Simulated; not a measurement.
# Cost against accuracy in the optics of MgCl2 (model structure), part 2 of 2

Settings are changed, step by step, from a base run on MgCl2 (model structure). The cell was made here by substitution or stacking, whether or not such a phase is known.

DFT, PBE, plane-wave PAW, default files, scalar-relativistic, independent-particle optical response without local fields.

So far. Step 5 (Biaxial strain, x +2.0 %, y +2.0 %): The static polarisability goes from 1.05 to 1.03 Å, the least direct gap goes from 5.97 to 5.78 eV, the onset goes from 5.97 to 5.78 eV and the strongest peak goes from 11.1 to 11.0 eV, at about the same cost. Step 7 (Uniaxial strain, x +2.0 %): The static polarisability goes from 1.05 to 1.04 Å, the least direct gap goes from 5.97 to 5.84 eV, the onset goes from 5.97 to 5.84 eV and the strongest peak stays at 11.1 eV, at about the same cost.

## Step 8: Scissors of 1.5 eV

The gap is opened by hand; the transitions move up and the static response falls.

File input.yaml:

```yaml
crystal:
  lattice:
    - [3.6763063015, 0.0067303222, 0.0]
    - [1.8316960018, 3.1873374289, 0.0]
    - [0.0, 0.0, 17.74]
  atoms:
    - { symbol: Cl, position: [0.0004710623, -0.0012090596, 0.5773535801] }
    - { symbol: Cl, position: [0.3338707644, 0.332195093, 0.4226464199] }
    - { symbol: Mg, position: [0.6671709133, 0.6654930167, 0.5] }
kpoints:
  mp_grid: { grid: [8, 8, 1] }
scf:
  occupations: { method: fixed }
hamiltonian:
  xc: pbe
  pseudopotentials: { kind: paw }
output:
  optics:
    e_range: [0, 15]
    de: 0.05
    sigma: 0.1
    scissors: 1.5
    nscf_kmesh: { grid: [16, 16, 1] }
    bands: { spectra_wanted_up_to: 15 }
```

The run is started by

```sh
$ dft run input.yaml --threads 4 --pin off --max-ram 8192MiB --backend cpu --events-out ev --progress --plain --runs-dir out
```

Numbers of over 12 decimals in the logs are rounded to 6 here.

The log of the run:

```text
[...]
Crystal: 3 atoms, lattice volume = 207.652 Å³
Basis set: ecut = 420 eV, 4075 PW (Γ)
Bands: 16, of which v1, the nominal top of the filled ones, is band 12 counted from 1 (11 counted from 0)
[...]
k-points: 34 of 64
[...]
SCF 1 converged in 8 iterations: F = -4088.406755 eV  dr2 = 1.29e-12
[...]
SCF converged after 8 iterations
Free energy (F): -4088.406755 eV
[...]
Fermi energy:    -5.019049 eV
[...]
(head of the table of spectra)
# eps_inf(xx yy zz) = 1.645162 1.645151 1.597215
# eps_inf_bands = all
# eps_inf_summed_bands(xx yy zz) = 1.628024 1.628013 1.579393
# eps_inf_completed(xx yy zz) = 1.645162 1.645151 1.597215
# k_sum = mesh_cells
# eps2_relative_error = 0.0008
# eps_inf_relative_error = 0.0045
# f_sum_n_eff(xx yy zz) = 12.606225 12.605527 12.541953 of n_electrons = 24.000000
# f_sum_n_eff_momentum_only(xx yy zz) = 16.275005 16.274191 16.163849
# n_bands = 39
# n_bands_set_by = photon_energy
# valid_up_to_ev = 19.457293
# evaluated_top_ev = 96.750000
# all_electron_strengths = true
# band_completion = completed
# lanczos_steps = 9
# wanted_up_to_ev = 15.000000
# change_inside_cells = 0.0009 (estimated)
```

Elapsed: 15 s, on 4 threads of AMD EPYC 9R45, shared host; peak memory 1.7 GiB.

This step gave:

* static polarisability along x: 0.9108 Å
* onset (0.5 % absorbance, or the direct gap if higher): 7.474 eV
* strongest absorbance peak: 12.58 eV
* peak absorbance: 22.37 %
* least direct gap on the mesh: 7.474 eV
* bands summed: 39
* spectra valid up to: 19.46 eV
* program's estimate of the k-sum error in Im epsilon: 0.08 %
* electrons in the f-sum: 12.61

The absorbance of the free sheet has structure finer than the step of the table below, so its rows give means over 1 eV, whole bins alone (the curve runs from 0 to 15 eV). Peaks (eV: height): base run 8.4: 18.8, 9.8: 15.8, 11.1: 20.3, 13.8: 9.48; scissors of 1.5 eV 9.9: 21.4, 11.3: 17.7, 12.6: 22.3.

The runs together. Table of absorbance of the free sheet by photon energy; means over each step:

```
photon energy (eV)  base run (%)  scissors of 1.5 eV (%)
                 5             0                       0
                 6          1.21                       0
                 7          2.50                   0.134
                 8          11.7                    2.71
                 9          12.4                    5.27
                10          13.8                    17.3
                11          16.6                    14.6
                12          9.04                    15.6
                13          7.34                    16.1
                14          6.30                    8.43
```

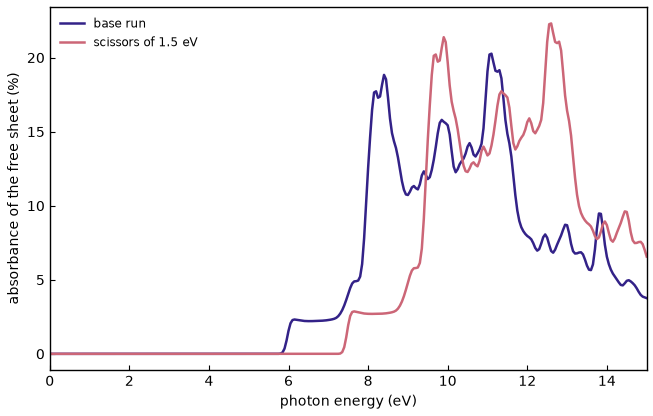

Absorbance of the free sheet against photon energy.

The static polarisability goes from 1.05 to 0.911 Å, the least direct gap goes from 5.97 to 7.47 eV, the onset goes from 5.97 to 7.47 eV and the strongest peak goes from 11.1 to 12.6 eV, at about the same cost.

## Step 9: The ladder

Missteps, static runs and runs along another axis are left out of this table.

Times are for 4 threads of AMD EPYC 9R45, shared host. The series side by side:

```
no.                                                run  static polarisability along x (Å)  least direct gap on the mesh (eV)  time  memory (GiB)
  1                                           spectrum                              1.049                              5.974  16 s           1.9
  2  sum at the mesh points, 15×15×1 (k not converged)                              1.049                              5.974   9 s           1.3
  3                 biaxial strain, x +2.0 %, y +2.0 %                              1.035                              5.775  13 s           1.6
  4                          uniaxial strain, x +2.0 %                              1.045                              5.843  16 s           1.9
  5                                 scissors of 1.5 eV                             0.9108                              7.474  15 s           1.7
```

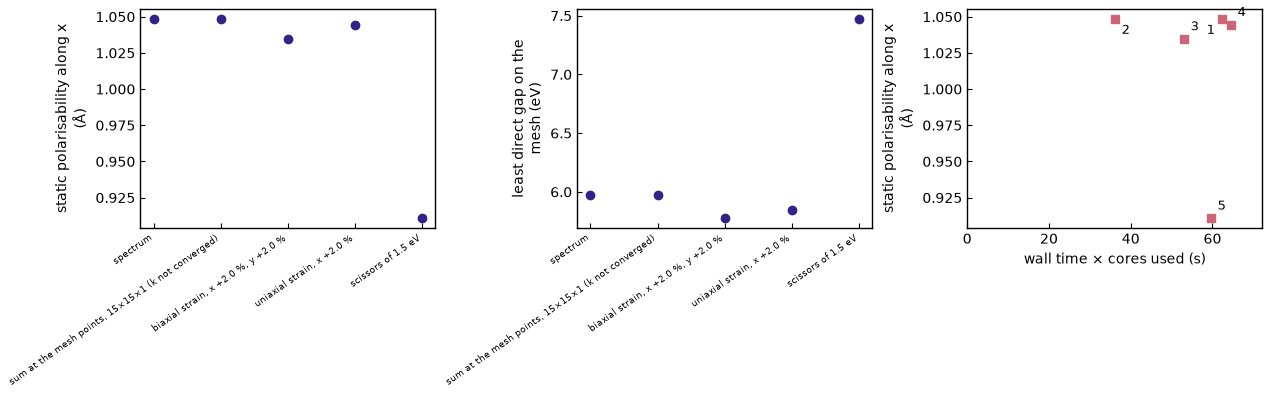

The series as plots; the last panel sets the first result against cost, with the runs numbered as in the table.

## Step 10: Results

```yaml
static_polarisability_along_x: 1.05 Å
onset_0p5_absorbance_or_the_direct_gap_if_higher: 5.97 eV
strongest_absorbance_peak: 11.1 eV
peak_absorbance: 20.3 %
```

The static polarisability, missteps apart, moves most in “scissors of 1.5 eV” (-13 %) and “biaxial strain, x +2.0 %, y +2.0 %” (-1 %). It changes by under 1 % in “uniaxial strain, x +2.0 %” and “sum at the mesh points, 15×15×1”. Lines 0.1 eV wide carry a tail of absorption under the direct gap, past the threshold already at 5.91 eV. Across the runs of step 9 the static polarisability along x runs from 0.911 Å (scissors of 1.5 eV) to 1.05 Å (sum at the mesh points, 15×15×1 (k not converged)), while the wall time spans a factor of 1.8. Excitons and phonon-assisted transitions are missing, and so are local fields; PBE gaps are as a rule too small, which pulls the onset down and the polarisability up. In the base run ε includes the program's bounded estimate of what the bands above those summed add. In the base run the cell is 17.7 Å high, and the in-plane polarisability is (ε − 1) times that height over 4π; a run in another cell uses its own height.

[Logs are printed without paths, hosts, clocks, repeated set-up lines and the standing remarks that a program may print on its own settings, such as how far it seeks lower states.]

[Hosts, paths, dates, database ids (printed as entryN), source tags and the programs' standing remarks are cut or masked in the printed files.]
